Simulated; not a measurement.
# Neighbours in CsTiCl₃, shell by shell

CsTiCl₃, hexagonal, space group P6₃/mmc (No. 194), with a = 7.152 Å and c = 5.463 Å. The picture shows the structure after relaxing cell and atoms with LDA.

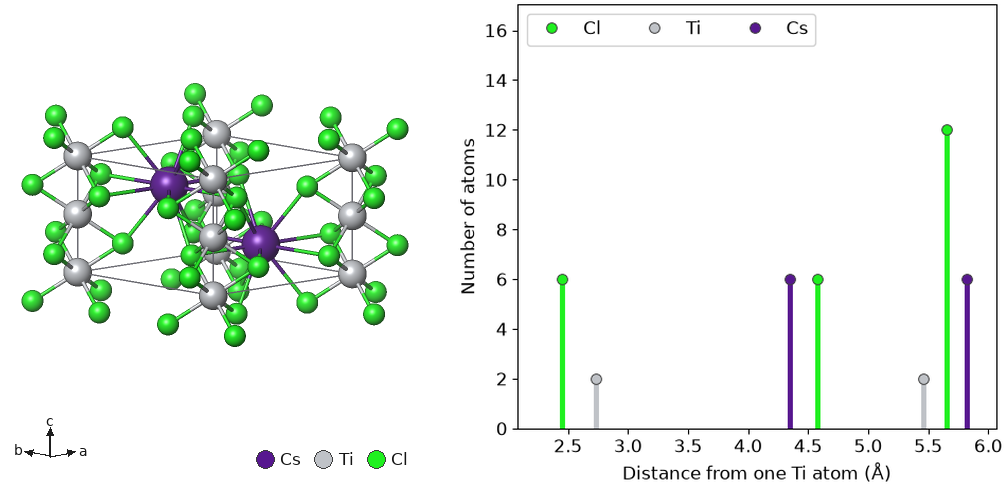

Counting outward from one Ti, the atoms come in shells: 6 Cl at 2.45 Å, 2 Ti at 2.73 Å, 6 Cs at 4.35 Å and 6 Cl at 4.57 Å. These are the distances at which a pair distribution function of the crystal peaks. The nearest other Ti atoms lie 2.73 Å away, 1.11 times as far as the first shell.

| distance (Å) | element | atoms |
| --- | --- | --- |
| 2.451 | Cl | 6 |
| 2.731 | Ti | 2 |
| 4.349 | Cs | 6 |
| 4.574 | Cl | 6 |
| 5.463 | Ti | 2 |
| 5.652 | Cl | 12 |
| 5.817 | Cs | 6 |

The run says nothing on whether this crystal structure is the stable one.

The run (cell relaxation, LDA, spin-polarised, CsTiCl3, 10 atoms, k-mesh 6×6×7, cutoff 420 eV) took 74 s on 4 threads of Arm Neoverse V2, shared host.
